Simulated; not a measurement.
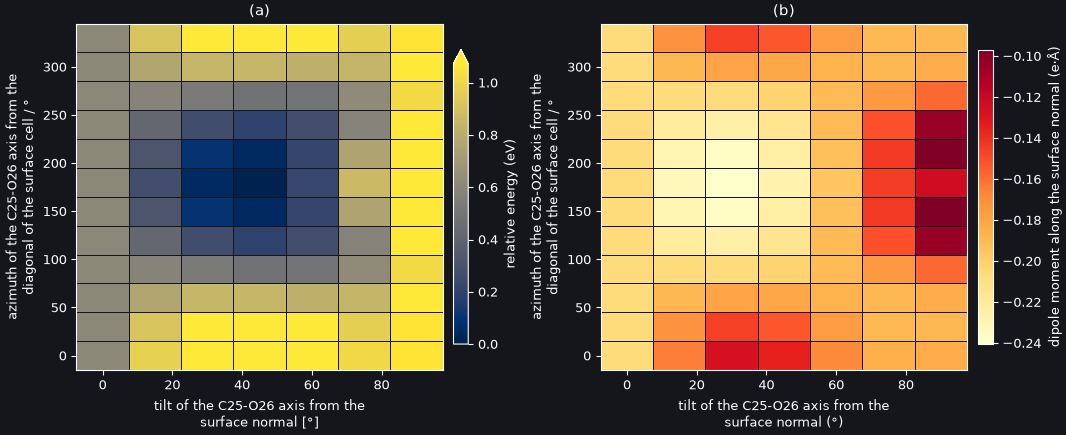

CO on a MgO(100) slab cut from the Fm-3m phase, its upper half relaxed before the scan (24 atoms of substrate and one adsorbate in a 2 × 2 cell). CO stands on one site of a rigid substrate at a fixed height and bond length while its axis is turned; it sits over a bridge site, heights counted from the top plane; the height is held at 1.91 Å. Coordinates scanned: (1) tilt of the C25-O26 axis from the surface normal; (2) azimuth of the C25-O26 axis from the diagonal of the surface cell. The grid has 7 × 12 points; 43 points were computed and 41 follow by symmetry. Points are written as (first, second). Energies are in eV, from the lowest grid point. Level of theory: DFT PBE, scalar-relativistic, plane waves, PAW. Settings: cutoff 420 eV, k-mesh 5×5×1, gaussian smearing 0.05 eV, no spin polarisation.

Panel (a) is the energy and panel (b) the computed dipole moment along the surface normal on the same grid.

The picture shows one coloured cell a grid point, one colour for all values above the top of the scale.

How does the dipole moment along the surface normal vary over the map, and what is it at the lowest grid point?

Leaving out the highest fifth of the energies, it runs from −0.24 e·Å at (30°, 180°) to −0.14 e·Å at (75°, 150°). At the lowest grid point, (45°, 180°), it is −0.23 e·Å.

Time and hardware: the run behind this (26 atoms in its input) took 48 min of wall time on 4 threads of Intel Xeon at 2.5 GHz (Skylake/Cascade Lake). Launch command: `dft run input.yaml --threads 4 --pin off --max-ram 12288MiB --backend cpu --events-out ev --progress --plain --runs-dir out`. The host was shared, and the program was a development build.
